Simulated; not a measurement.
## Ga_Ca (0) in a 54-atom cell of CaO (Fm-3m)

Aim: the structure, spin and electronic states of Ga_Ca in CaO (Fm-3m) with charge 0. The model is a cell of 54 host atoms with 1 Ca taken out and 1 Ga put in.

Program: an electronic-structure code. Level of theory: plane-wave PAW DFT, r2SCAN; relaxation and single points of a defect supercell. Results are calculated unless marked as measured.

## Step 1: Set-up

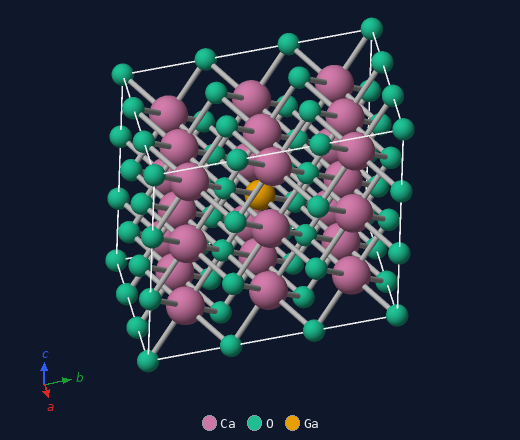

Start, viewed slightly off an axis; calcium pink, oxygen teal, gallium orange. Bonds to atoms that aren't drawn are left out. Some periodic images of atoms are drawn too.

The cell holds 54 atoms: 26 Ca, 27 O and 1 Ga. Cell: a = 10.173 Å, b = 10.173 Å, c = 10.173 Å, α = 60.0°, β = 60.0°, γ = 60.0°. It derives from CaO (space group Fm-3m). Nearest the centre at fractional (0.667, 0.667, 0.333): Ga51 at 0.00 Å, O28 at 2.40 Å, O44 at 2.40 Å, O32 at 2.40 Å, O34 at 2.40 Å, O46 at 2.40 Å, O50 at 2.40 Å, Ca21 at 3.39 Å.

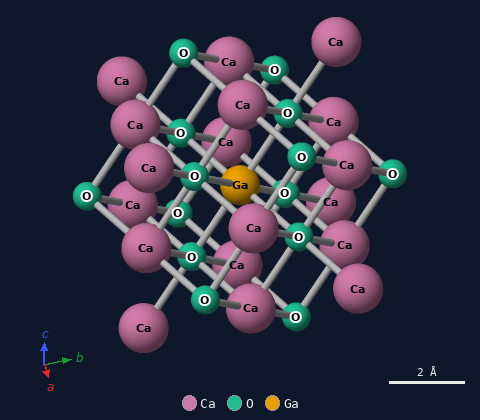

The atoms within 5 Å of the centre.

Structure file:

```xyz
54
Lattice="0.0000 7.1931 7.1931 7.1931 0.0000 7.1931 7.1931 7.1931 0.0000" Properties=species:S:1:pos:R:3 pbc="T T T"
Ca    0.0000    0.0000    0.0000
O     2.3977    2.3977    2.3977
Ca    2.3977    2.3977    0.0000
O     4.7954    4.7954    2.3977
Ca    4.7954    4.7954    0.0000
O     7.1931    7.1931    2.3977
Ca    2.3977    0.0000    2.3977
O     4.7954    2.3977    4.7954
Ca    4.7954    2.3977    2.3977
O     7.1931    4.7954    4.7954
Ca    7.1931    4.7954    2.3977
O     9.5908    7.1931    4.7954
Ca    4.7954    0.0000    4.7954
O     7.1931    2.3977    7.1931
Ca    7.1931    2.3977    4.7954
O     9.5908    4.7954    7.1931
Ca    9.5908    4.7954    4.7954
O    11.9885    7.1931    7.1931
Ca    0.0000    2.3977    2.3977
O     2.3977    4.7954    4.7954
Ca    2.3977    4.7954    2.3977
O     4.7954    7.1931    4.7954
Ca    4.7954    7.1931    2.3977
O     7.1931    9.5908    4.7954
Ca    2.3977    2.3977    4.7954
O     4.7954    4.7954    7.1931
Ca    4.7954    4.7954    4.7954
O     7.1931    7.1931    7.1931
Ca    7.1931    7.1931    4.7954
O     9.5908    9.5908    7.1931
Ca    4.7954    2.3977    7.1931
O     7.1931    4.7954    9.5908
Ca    7.1931    4.7954    7.1931
O     9.5908    7.1931    9.5908
Ca    9.5908    7.1931    7.1931
O    11.9885    9.5908    9.5908
Ca    0.0000    4.7954    4.7954
O     2.3977    7.1931    7.1931
Ca    2.3977    7.1931    4.7954
O     4.7954    9.5908    7.1931
Ca    4.7954    9.5908    4.7954
O     7.1931   11.9885    7.1931
Ca    2.3977    4.7954    7.1931
O     4.7954    7.1931    9.5908
Ca    4.7954    7.1931    7.1931
O     7.1931    9.5908    9.5908
Ca    7.1931    9.5908    7.1931
O     9.5908   11.9885    9.5908
Ca    4.7954    4.7954    9.5908
O     7.1931    7.1931   11.9885
Ga    7.1931    7.1931    9.5908
O     9.5908    9.5908   11.9885
Ca    9.5908    9.5908    9.5908
O    11.9885   11.9885   11.9885
```

Screening for the image-charge correction: ε∞ = 3.85, ε0 = 16.67, computed on the host (DFPT, PBEsol, on the r2SCAN cell), and a cell off the functional's own equilibrium shifts the ionic part.

The cell's shortest repeat is 10.2 Å.

The run is spin-polarised, with the moment locked to 1 μB.

## Step 2: Relaxing the atoms, r2SCAN

Random displacements of about 0.05 Å break the site symmetry at the start, so that the relaxation can reach a distorted minimum if there is one. Forces are taken at one point at (¼, ¼, ¼). The electron count is odd, so at least one spin is unpaired; this run locks the moment at 1 μB.

q0_M1.relax/input.yaml

```yaml
crystal:
  lattice:
    - [0.0, 2.39769239, 2.39769239]
    - [2.39769239, 0.0, 2.39769239]
    - [2.39769239, 2.39769239, 0.0]
  atoms:
    - { symbol: Ca, position: [0.0, 0.0, 0.0] }
    - { symbol: O, position: [0.5, 0.5, 0.5] }
  supercell: [3, 3, 3]
  defects: [{ substitution: { at: 50, symbol: Ga } }]
basis:
  ecutwfc: 500
  xc_grid: 2
hamiltonian:
  xc: r2scan
  pseudopotentials: { kind: paw, paw: { folder: soft_1 } }
kpoints:
  mp_grid: { grid: [1, 1, 1], shift: [0.25, 0.25, 0.25] }
magnetization:
  spin_polarized: true
  initial_magnetization: 1
  spin_locking: { lock_magnetization: hard }
scf:
  occupations: { method: fixed }
  max_iter: 100
output:
  forces: true
  charged_corrections: { epsilon: 3.85, static_epsilon: 16.67 }
relax:
  f_tol: 0.02
  max_steps: 80
  random_displacement: { amplitude: 0.05, seed: 5015 }
checkpoint:
  write: "../q0_M1.relax.run"
  compress: false
  write_wavefunctions: true
  write_every: 100000
```

Run with:

```console
$ dft run input.yaml --threads 4 --pin off --max-ram 7536MiB --backend cpu --events-out ev --progress --plain --runs-dir out
```

Numbers of over 12 decimals in the logs are rounded to 6 here.

What it wrote:

```text
[... repeated set-up lines and file paths are left out, and long positions are rounded to six places ...]
Warning: This run holds its total moment fixed (magnetization.spin_locking.lock_magnetization: hard) and mixes its density by anderson or broyden (scf.mixing.algorithm, typed or taken by auto). [...]
Engine: dft, aarch64-unknown-linux-gnu
Pseudopotentials: kind: paw
Pseudopotential: Ca, paw, valence charge 10, recommended cutoff 500 eV (meta_gga), soft_1/Ca.paw
Pseudopotential: O, paw, valence charge 6, recommended cutoff 500 eV (meta_gga), soft_1/O.paw
Pseudopotential: Ga, paw, valence charge 13, recommended cutoff 500 eV (meta_gga), soft_1/Ga.paw
Functional definition: r2SCAN
  parameter k0 = 0.174
  parameter k1 = 0.065
  parameter a1 = 4.9479
  exchange = r2scan_x(k0 = k0, k1 = k1, a1 = a1)
  correlation = r2scan_c
Crystal: 54 atoms, lattice volume = 744.345 Å³
Basis set: ecut = 500 eV, 18883 PW (Γ), exchange–correlation on 150×150×150 points (8 copies of the dense FFT grid, shifted against one another)
Bands: 272, of which v1, the nominal top of the filled ones, is band 218 counted from 1 (217 counted from 0)
Symmetry: 1 space group operations
k-points: 1
Non-local potential: Ca, projectors of the file, l = 0: 3, l = 1: 2, l = 2: 2
Non-local potential: O, projectors of the file, l = 0: 2, l = 1: 2, l = 2: 1
Non-local potential: Ga, projectors of the file, l = 0: 2, l = 1: 2, l = 2: 3, l = 3: 1
PAW form: soft (Blöchl's): semilocal exchange-correlation on the pseudo side does not see the compensation charge
PAW frozen core: Ca, regenerated for the run's functional (the file was generated under x = pbe(κ = 0.804, μ = 0.219515), c = pbe(β = 0.066725))
PAW frozen core: O, regenerated for the run's functional (the file was generated under x = pbe(κ = 0.804, μ = 0.219515), c = pbe(β = 0.066725))
PAW frozen core: Ga, regenerated for the run's functional (the file was generated under x = pbe(κ = 0.804, μ = 0.219515), c = pbe(β = 0.066725))
PAW one-centre angular grid: Ca, 302 points (default); XC on 160 Gauss nodes
PAW one-centre angular grid: O, 302 points (default); XC on 160 Gauss nodes
PAW one-centre angular grid: Ga, 590 points (default); XC on 160 Gauss nodes
Initial density: superposition of atomic densities (chi_scale 0.1, normalization cell, long waves kept (reshape's long-wave potential 0.16 eV rms))
Starting moments: Σ|m| = 1 μB on 54 of 54 sites
Initial wavefunctions: pseudopotential atomic-orbital guess
Functional: x = r2scan, c = r2scan; τ floored in thin density (d = 2e-4 eV/Å³)
SCF iter   1: F=—  HF=-66609.521375 eV  |F-HF|=—  |Δ(HF+E_count)|=         —  Δρ=4.56e-2 (↑4.56e-2 ↓4.50e-2)  dr2=6.40e1  dr2_τ=3.28e-1  dr2_m=1.10e-2  M=1.000 μB ∫|m|=1.018 μB  β_m=1.20  ethr=3.10e-3  ⟨swp⟩=9.0  Hψ=2288  notcnv=0  defer=108
preconditioner: auto → Resta (q_TF=auto, 2.495 Å⁻¹)  ε∞=3.2  [insulator: Δε(μ)=0.036 eV  Ē_g=18.077 eV  n_scr=180 (ndim 8)  ℏωp=26.6 eV  f_vac=0.000  ε∞_Penn≈3.2]
spin=Collinear: Resta preconditioning applied to the charge; magnetization (m = ρ↑ − ρ↓) channel mixes plain (no charge-response kernel on spin).
SCF iter   2: F=—  HF=-66602.167753 eV  |F-HF|=—  |Δ(HF+E_count)|=    7.35e0  Δρ=2.04e-2 (↑1.86e-2 ↓2.04e-2)  dr2=1.19e1  dr2_τ=2.28e-1  dr2_m=1.28e-1  M=1.000 μB ∫|m|=1.180 μB  β_m=1.20  ethr=3.10e-3  ⟨swp⟩=4.5  Hψ=1231  notcnv=0  defer=101  κ⁻¹=1.0e0(r=1)
SCF iter   3: F=—  HF=-66601.806365 eV  |F-HF|=—  |Δ(HF+E_count)|=   3.61e-1  Δρ=1.23e-2 (↑1.23e-2 ↓1.20e-2)  dr2=5.09e0  dr2_τ=5.06e-2  dr2_m=7.71e-3  M=1.000 μB ∫|m|=1.293 μB  β_m=1.20  ethr=2.72e-3  ⟨swp⟩=2.0  Hψ=761  notcnv=0  defer=98  κ⁻¹=3.9e-2(r=2)
SCF iter   4: F=—  HF=-66602.835490 eV  |F-HF|=—  |Δ(HF+E_count)|=    1.03e0  Δρ=5.71e-3 (↑5.37e-3 ↓5.71e-3)  dr2=8.02e-1  dr2_τ=1.07e-2  dr2_m=1.85e-2  M=1.000 μB ∫|m|=1.262 μB  β_m=1.20  ethr=1.17e-3  ⟨swp⟩=3.0  Hψ=933  notcnv=0  defer=100  κ⁻¹=1.2e-2(r=3)
SCF iter   5: F=—  HF=-66603.101906 eV  |F-HF|=—  |Δ(HF+E_count)|=   2.66e-1  Δρ=3.09e-3 (↑3.09e-3 ↓2.99e-3)  dr2=1.69e-1  dr2_τ=4.08e-3  dr2_m=1.86e-3  M=1.000 μB ∫|m|=1.243 μB  β_m=1.20  ethr=1.84e-4  ⟨swp⟩=3.5  Hψ=952  notcnv=0  defer=104  κ⁻¹=2.9e-3(r=4)
SCF iter   6: F=—  HF=-66603.140182 eV  |F-HF|=—  |Δ(HF+E_count)|=   3.83e-2  Δρ=1.79e-3 (↑1.79e-3 ↓1.79e-3)  dr2=5.69e-2  dr2_τ=1.30e-3  dr2_m=3.29e-4  M=1.000 μB ∫|m|=1.245 μB  β_m=1.20  ethr=3.88e-5  ⟨swp⟩=3.0  Hψ=601  notcnv=0  defer=105  κ⁻¹=7.4e-4(r=5)
SCF iter   7: F=—  HF=-66603.157573 eV  |F-HF|=—  |Δ(HF+E_count)|=   1.74e-2  Δρ=4.02e-4 (↑4.02e-4 ↓3.96e-4)  dr2=3.05e-3  dr2_τ=9.18e-5  dr2_m=2.33e-5  M=1.000 μB ∫|m|=1.251 μB  β_m=1.20  ethr=1.31e-5  ⟨swp⟩=4.0  Hψ=619  notcnv=0  defer=105  κ⁻¹=1.2e-4(r=6)
SCF iter   8: F=—  HF=-66603.161141 eV  |F-HF|=—  |Δ(HF+E_count)|=   3.57e-3  Δρ=2.10e-4 (↑2.08e-4 ↓2.10e-4)  dr2=4.80e-4  dr2_τ=3.01e-5  dr2_m=2.18e-6  M=1.000 μB ∫|m|=1.250 μB  β_m=1.20  ethr=7.00e-7  ⟨swp⟩=2.0  Hψ=662  notcnv=0  defer=105  κ⁻¹=5.2e-6(r=7)
SCF iter   9: F=—  HF=-66603.161779 eV  |F-HF|=—  |Δ(HF+E_count)|=   6.37e-4  Δρ=1.17e-4 (↑1.17e-4 ↓1.15e-4)  dr2=1.37e-4  dr2_τ=9.07e-6  dr2_m=1.37e-6  M=1.000 μB ∫|m|=1.250 μB  β_m=1.20  ethr=1.10e-7  ⟨swp⟩=2.0  Hψ=810  notcnv=0  defer=105  κ⁻¹=1.6e-6(r=8)
SCF iter  10: F=—  HF=-66603.161982 eV  |F-HF|=—  |Δ(HF+E_count)|=   2.04e-4  Δρ=2.02e-5 (↑2.02e-5 ↓1.99e-5)  dr2=5.70e-6  dr2_τ=1.65e-7  dr2_m=1.01e-7  M=1.000 μB ∫|m|=1.249 μB  β_m=1.20  ethr=3.15e-8  ⟨swp⟩=2.0  Hψ=881  notcnv=0  defer=105  κ⁻¹=1.3e-6(r=8)
SCF iter  11: F=-66603.161985 eV  HF=-66603.161984 eV  |F-HF|=9.88e-7  |Δ(HF+E_count)|=   1.98e-6  Δρ=1.02e-5 (↑1.00e-5 ↓1.02e-5)  dr2=1.47e-6  dr2_τ=3.66e-8  dr2_m=1.01e-8  M=1.000 μB ∫|m|=1.250 μB  ethr=1.31e-9  ⟨swp⟩=3.0  Hψ=1070  notcnv=0
SCF 1 converged in 11 iterations: F = -66603.161985 eV  dr2 = 1.47e-6
  greatest PAW one-centre occupation: 0.996 electrons in one spin orbital (limit 2), on the Ga atom at site 50 (counted from 0), in its partial waves of l = 2
relax step   1: F+E_penalty+E_count = -66603.16198523 eV  Δ(F+E_penalty+E_count) = +0.000e0 eV  max|allowed force component| = 8.033e-1 eV/Å  Δτ_max = 0.0000 Å  (11 SCF iters, dr2 threshold 1.00e-5 eV, accepted)
[... the SCF cycles and remarks between the steps are left out from here to the last step ...]
relax step   2: F+E_penalty+E_count = -66602.57256034 eV  Δ(F+E_penalty+E_count) = +5.894e-1 eV  max|allowed force component| = 1.049e0 eV/Å  Δτ_max = 0.1685 Å  (8 SCF iters, dr2 threshold 4.03e-5 eV, rejected (line search))
[...]
relax step   6: F+E_penalty+E_count = -66603.80371751 eV  Δ(F+E_penalty+E_count) = +6.026e-2 eV  max|allowed force component| = 1.406e0 eV/Å  Δτ_max = 0.1945 Å  (8 SCF iters, dr2 threshold 5.15e-5 eV, rejected (line search))
relax step   7: F+E_penalty+E_count = -66603.93774063 eV  Δ(F+E_penalty+E_count) = -7.376e-2 eV  max|allowed force component| = 1.386e-1 eV/Å  Δτ_max = 0.0972 Å  (11 SCF iters, accepted)
relax step   8: F+E_penalty+E_count = -66603.96228876 eV  Δ(F+E_penalty+E_count) = -2.455e-2 eV  max|allowed force component| = 1.960e-2 eV/Å  Δτ_max = 0.0518 Å  (7 SCF iters, dr2 threshold 7.17e-6 eV, accepted)
relax step   9: F+E_penalty+E_count = -66603.96229054 eV  Δ(F+E_penalty+E_count) = -1.781e-6 eV  max|allowed force component| = 2.060e-2 eV/Å  Δτ_max = 0.0000 Å  (5 SCF iters, accepted)
SCF iter   1: F=—  HF=-66603.960683 eV  |F-HF|=—  |Δ(HF+E_count)|=         —  Δρ=1.54e-4 (↑7.72e-5 ↓1.54e-4)  dr2=1.88e-4  dr2_τ=2.92e-4  dr2_m=2.04e-5  M=1.000 μB ∫|m|=1.220 μB  β_m=1.20  ethr=3.77e-7  ⟨swp⟩=5.0  Hψ=1131  notcnv=0  defer=104
SCF iter   2: F=—  HF=-66603.961007 eV  |F-HF|=—  |Δ(HF+E_count)|=   3.25e-4  Δρ=8.22e-5 (↑8.22e-5 ↓6.59e-5)  dr2=7.67e-5  dr2_τ=8.13e-7  dr2_m=8.88e-7  M=1.000 μB ∫|m|=1.220 μB  β_m=1.20  ethr=4.31e-8  ⟨swp⟩=2.5  Hψ=1100  notcnv=0  defer=104  κ⁻¹=1.0e0(r=1)
SCF iter   3: F=—  HF=-66603.962445 eV  |F-HF|=—  |Δ(HF+E_count)|=   1.44e-3  Δρ=5.02e-5 (↑4.34e-5 ↓5.02e-5)  dr2=3.15e-5  dr2_τ=2.98e-7  dr2_m=1.34e-7  M=1.000 μB ∫|m|=1.220 μB  β_m=1.20  ethr=1.76e-8  ⟨swp⟩=2.0  Hψ=570  notcnv=0  defer=96  κ⁻¹=3.3e-2(r=2)
SCF iter   4: F=—  HF=-66603.962443 eV  |F-HF|=—  |Δ(HF+E_count)|=   2.29e-6  Δρ=1.26e-5 (↑1.26e-5 ↓9.89e-6)  dr2=2.52e-6  dr2_τ=3.59e-8  dr2_m=1.39e-7  M=1.000 μB ∫|m|=1.220 μB  β_m=1.20  ethr=7.25e-9  ⟨swp⟩=2.0  Hψ=672  notcnv=0  defer=96  κ⁻¹=6.4e-3(r=3)
SCF iter   5: F=—  HF=-66603.962444 eV  |F-HF|=—  |Δ(HF+E_count)|=   9.75e-7  Δρ=6.08e-6 (↑6.08e-6 ↓5.76e-6)  dr2=9.78e-7  dr2_τ=1.19e-8  dr2_m=3.84e-9  M=1.000 μB ∫|m|=1.220 μB  β_m=1.20  ethr=5.79e-10  ⟨swp⟩=2.0  Hψ=633  notcnv=0  defer=96  κ⁻¹=7.2e-4(r=4)
SCF iter   6: F=—  HF=-66603.962444 eV  |F-HF|=—  |Δ(HF+E_count)|=   2.86e-7  Δρ=3.08e-6 (↑2.73e-6 ↓3.08e-6)  dr2=1.85e-7  dr2_τ=1.74e-9  dr2_m=1.95e-9  M=1.000 μB ∫|m|=1.220 μB  β_m=1.20  ethr=2.25e-10  ⟨swp⟩=2.0  Hψ=674  notcnv=0  defer=96  κ⁻¹=1.7e-4(r=5)
SCF iter   7: F=-66603.962444 eV  HF=-66603.962444 eV  |F-HF|=5.53e-10  |Δ(HF+E_count)|=   1.60e-8  Δρ=1.22e-6 (↑1.22e-6 ↓1.12e-6)  dr2=2.68e-8  dr2_τ=3.21e-10  dr2_m=1.03e-10  M=1.000 μB ∫|m|=1.220 μB  ethr=2.30e-11  ⟨swp⟩=3.5  Hψ=1423  notcnv=0
SCF 10 converged in 7 iterations: F = -66603.962444 eV  dr2 = 2.68e-8
relax step  10: F+E_penalty+E_count = -66603.96244402 eV  Δ(F+E_penalty+E_count) = -1.535e-4 eV  max|allowed force component| = 2.648e-3 eV/Å  Δτ_max = 0.0045 Å  (7 SCF iters, accepted)
NSCF: frozen V_eff on 1 k-points
the band table was solved once a step of the walk had ended and its energy, with any forces and stress, was formed, with the checks that follow a solve (2443 applications of the Hamiltonian). They found nothing against the state; [...]
iter 1 solved again at ethr=6.15e-12 eV; its pass at ethr=3.10e-3 eV (dr2=2.67e-8 eV) is discarded
SCF iter   1: F=—  HF=-66603.962444 eV  |F-HF|=—  |Δ(HF+E_count)|=         —  Δρ=1.22e-6 (↑1.22e-6 ↓1.12e-6)  dr2=2.68e-8  dr2_τ=3.22e-10  dr2_m=1.03e-10  M=1.000 μB ∫|m|=1.220 μB  β_m=1.20  ethr=6.15e-12  ⟨swp⟩=1.0  Hψ=1510  notcnv=0
SCF iter   2: F=-66603.962444 eV  HF=-66603.962444 eV  |F-HF|=2.98e-9  |Δ(HF+E_count)|=   1.56e-9  Δρ=8.14e-7 (↑7.89e-7 ↓8.14e-7)  dr2=1.33e-8  dr2_τ=1.33e-10  dr2_m=6.29e-12  M=1.000 μB ∫|m|=1.220 μB  ethr=6.15e-12  ⟨swp⟩=3.0  Hψ=1023  notcnv=0
SCF 11 converged in 2 iterations: F = -66603.962444 eV  dr2 = 1.33e-8
NSCF: frozen V_eff on 1 k-points
the band table was solved once a step of the walk had ended and its energy, with any forces and stress, was formed, with the checks that follow a solve (1745 applications of the Hamiltonian). They found nothing against the state; [...]
SCF converged after 2 iterations
Stability not checked: this state was not tested for a lower state beside it, because the mixer in use, unlike msr1, does not test its closes by its own steps (another_mixer; see scf.mixing.algorithm and scf.lower_state_search)
Magnetization: 1.0000 μB (218.0000 up, 217.0000 down)
Absolute magnetization: 1.1475 μB (∫|ρ↑−ρ↓|, with the PAW one-centre terms)
Spin contamination: 0.0042 ħ² per cell (⟨S²⟩ above its minimum at these occupations)
Per-site moments (μB) at R_I (Å): [(0.00292157, 0.931484), (-7.505405966516477e-5, 0.987953), (9.250508765453657e-6, 0.988408), [... 51 left out ...]
Free energy (F): -66603.962444 eV
Harris-Foulkes:  -66603.962444 eV  (|F-HF|=2.98e-9)
Internal energy: -66603.962444 eV  (E = F + TS)
E sigma→0 (E₀):  -66603.962444 eV
Fermi energy:    9.813554 (↑ 9.813554, ↓ 7.315166) eV
--- Per-component energies (eV) ---
  E_band       = -2996.967871
  E_kinetic    = 11375.103450
  E_local      = -24912.019445  (includes V_loc(G=0)·N_el)
  E_nonlocal   = 3633.977558
  E_hartree    = 8726.734779
  E_xc         = -5332.541294
  E_vxc        = -7570.548542  (∫ρ·V_xc dr)
  E_paw        = -29100.760938  (= ΣΔE_a)
  E_vpaw       = -3441.993358  (= ΣTr[D̂ρ^β])
  E_aug_tail   = 0.007266  (compensation charges beyond the density's cutoff)
  E_vtau       = 465.034980  (kinetic-family band-sum trace: ∫τ·v_τ [+ j·A + Jᵃ·Aᵃ] dr)
  E_ewald      = -30987.211040
  E_core_change = -7.252780  (= ΣΔE_core)
  E_smearing   = -0.000000  (= −TS)
  E_closure    = 0.000000  (closes the sum)
  Σ components = -66603.962444   (vs F -66603.962444, Δ=0.00e0)
--- Forces (eV/Å), atoms counted from 1 ---
  atom   1  Ca    -0.00015679    -0.00027620    -0.00145994
  atom   2  O     -0.00081219    -0.00104205    -0.00016877
  [... 25 atoms left out ...]
  atom  28  O     -0.00113647    -0.00069173    -0.00218842
  [... 3 atoms left out ...]
  atom  32  O     -0.00146360    -0.00305027    -0.00120033
  atom  33  Ca     0.00021878    -0.00036265    -0.00011700
  atom  34  O      0.00150310    -0.00066116    -0.00044072
  atom  35  Ca    -0.00028647    -0.00011107     0.00070322
  [... 8 atoms left out ...]
  atom  44  O     -0.00197942    -0.00106523    -0.00139173
  atom  45  Ca    -0.00062137     0.00015705    -0.00082515
  atom  46  O     -0.00042563     0.00002307    -0.00072325
  [... 3 atoms left out ...]
  atom  50  O     -0.00068664    -0.00074228     0.00205459
  atom  51  Ga     0.00149495     0.00028043     0.00139769
  [... 3 atoms left out ...]
  max |Σ_I F_I| component: 2.12e-2 eV/Å
--- Band table (eV) ---
  k-point 0 ↑: bands = ["-31.7841", "-31.7538", "-31.7537", "-31.6476", [... 264 left out ...] "15.8009", "15.8009", "15.8141", "15.8429"]
  k-point 0 ↓: bands = ["-31.7799", "-31.7496", "-31.7495", "-31.6482", [... 264 left out ...] "15.8069", "15.8069", "15.8161", "15.8535"]
--- Relaxed structure (10 steps of the walk, 8 accepted, 0 SCFs on fresh bases) ---
  F+E_penalty+E_count = -66603.96244402 eV   max|allowed force component| = 2.648e-3 eV/Å
  atoms:
    - { symbol: Ca, position: [0.002409, 0.002789, -0.001407] }
    - { symbol: O, position: [0.166602, 0.166972, 0.167470] }
    [... 25 atoms left out ...]
    - { symbol: O, position: [0.509645, 0.510023, 0.483363] }
    [... 3 atoms left out ...]
    - { symbol: O, position: [0.509680, 0.817152, 0.176242] }
    - { symbol: Ca, position: [0.327508, 0.666070, 0.332269] }
    - { symbol: O, position: [0.485871, 0.845834, 0.512028] }
    - { symbol: Ca, position: [0.334610, 0.671787, 0.663694] }
    [... 8 atoms left out ...]
    - { symbol: O, position: [0.816812, 0.510021, 0.176203] }
    - { symbol: Ca, position: [0.665694, 0.327889, 0.332256] }
    - { symbol: O, position: [0.845479, 0.486234, 0.512034] }
    [... 3 atoms left out ...]
    - { symbol: O, position: [0.845461, 0.845835, 0.152436] }
    - { symbol: Ga, position: [0.650704, 0.651045, 0.317262] }
    [... 3 atoms left out ...]
```

Elapsed: 5.9 min, on 4 threads of Arm Neoverse V1, shared host; peak memory 3.2 GiB; 23 min of CPU time.

(Part 1 of 2 ends here.)

[Logs are printed without paths, hosts, clocks, repeated set-up lines and the standing remarks that a program may print on its own settings, such as how far it seeks lower states.]

[Hosts, paths, dates, database ids (printed as entryN), source tags and the programs' standing remarks are cut or masked in the printed files.]

[A defect's name tells the site on which it was built; relaxed atoms can leave that site.]

[For some hosts the program warned that the k-mesh of the response run may be too coarse for force constants and the static dielectric constant; such warnings are not shown here.]
